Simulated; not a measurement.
# RhGe: phonon dispersion

RhGe (space group Pnma, No. 62), with a = 5.631 Å, b = 3.327 Å and c = 6.362 Å. The phonons were computed with PBEsol by density-functional perturbation theory on 2 × 4 × 2 wavevectors (a plane-wave cutoff of 420 eV and 6 × 12 × 6 k-points), at the computed lattice constants. The density of states beside it is slightly smoothed. Dots mark the points of the path between which the lines are smooth curves.

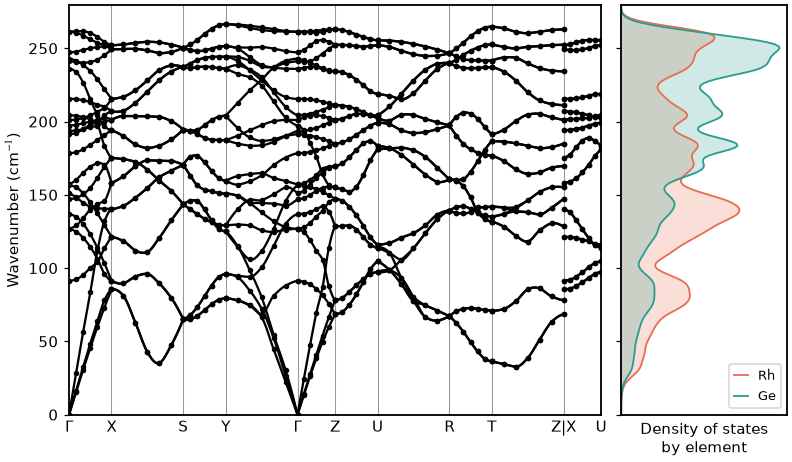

With eight atoms in the primitive cell there are 24 branches, three of them acoustic. The top of the dispersion is 266 cm⁻¹, reached at Y. The zero-point energy comes to 32 meV per atom.

Measured cost: 3.7 min on 1 × NVIDIA GB200 (shared by up to 2 runs) with 16 threads of Arm Neoverse V2, shared host (DFPT phonons and electron-phonon coupling, PBEsol, GeRh, 8 atoms, k-mesh 6×12×6, cutoff 420 eV, q-mesh 2×4×2, dense mesh 12×16×8).
